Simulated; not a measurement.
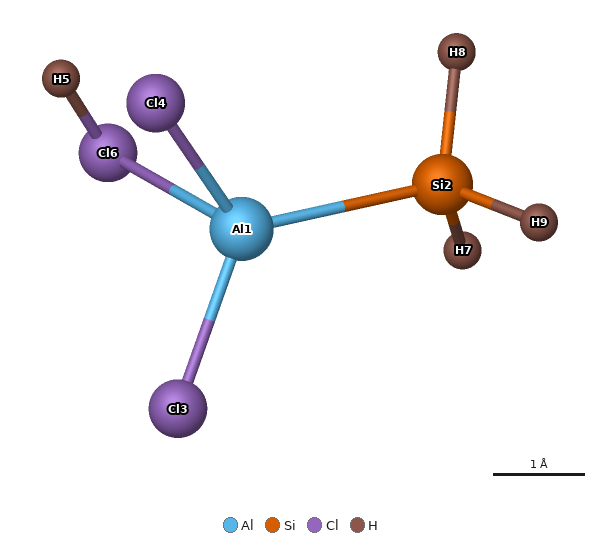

*The input geometry (ball-and-stick view, seen at a tilt; atoms are numbered from 1 in the order of the input). Sticks mark near contacts.*

**Single-point calculation of AlSiH$_{4}$Cl$_{3}$**

The run: single-point calculation of AlSiH$_{4}$Cl$_{3}$. Method and program: RKS PBE-D4/STO-3G.

The geometry is the reactant side of a reaction. The reaction was set up to form Al1–Cl6 and Si2–H5 and to break Al1–Si2 and H5–Cl6 (atoms counted from 1 in the order of the input); sticks are drawn by distance alone. The geometry comes from this level: PBE0-D4/def2-TZVP.

Input file
```yaml
crystal:
  periodic: [false, false, false]
  atoms:
    - {symbol: Al, position_ang: [-0.926545, 0.038773, -0.327516]}
    - {symbol: Si, position_ang: [1.286179, -0.962499, -0.384970]}
    - {symbol: Cl, position_ang: [-1.783658, 0.859294, -2.063720]}
    - {symbol: Cl, position_ang: [-2.300920, -0.521601, 1.195891]}
    - {symbol: H, position_ang: [-1.213692, 1.849845, 1.830285]}
    - {symbol: Cl, position_ang: [-0.372877, 2.265426, 0.944967]}
    - {symbol: H, position_ang: [2.246340, -0.064336, -1.086310]}
    - {symbol: H, position_ang: [1.798759, -1.197582, 0.993700]}
    - {symbol: H, position_ang: [1.266514, -2.267322, -1.102327]}
basis:
  gaussian: {orbitals: STO-3G}
hamiltonian: {xc: pbe, dispersion: d4}
```

Launched with:
```bash
dft run in.yaml --threads 8 --pin off --events-out ev --progress --plain --max-ram 19148MiB
```

Output
```
Functional definition: PBE
  name "PBE"
  cite "Perdew, Burke & Ernzerhof, Phys. Rev. Lett. 77, 3865 (1996) doi:10.1103/PhysRevLett.77.3865"
  parent pbe
  parameter kappa = 0.804
  parameter beta = 0.06672455060314922
  exchange = pbe_x(kappa = kappa, mu = beta*pi^2/3)
  correlation = pbe_c(beta = beta)
530 factors; integrals over basis functions are off by at most 7.0e-5 eV
mean field evaluation 1: about -51502.6983 eV, gradient 3.2e1 eV
mean field evaluation 2: about -51499.5486 eV, gradient 4.4e1 eV
mean field evaluation 4: about -51506.8592 eV, gradient 1.2e0 eV
mean field evaluation 8: about -51506.8383 eV, gradient 9.5e-3 eV
mean field -51506.83831219 eV, -1892.8413953842 hartree, gradient 4.8e-5 eV, S^2 0.000000; 0 other end points of the search recorded, 0 dependent functions left out
reference -51506.83833730 eV, -1892.8413963067 hartree; 41, 41 occupied and 8, 8 virtual orbitals, 530 factors
Total energy: -51507.12804521 eV, -1892.8520428760 hartree
```

Results in brief

```csv
quantity,value
outcome,converged
total energy,−51507.1280 eV
mean-field energy,−51506.8383 eV
dispersion energy,−0.2897 eV
SCF solution under orbital rotations,stable
hardware,"8 threads of Oxide Virtual Turin-like, 27 GiB of memory available, shared host"
wall time,0.55 s (CPU time 1.2 s)
peak memory,0.6 GiB
```
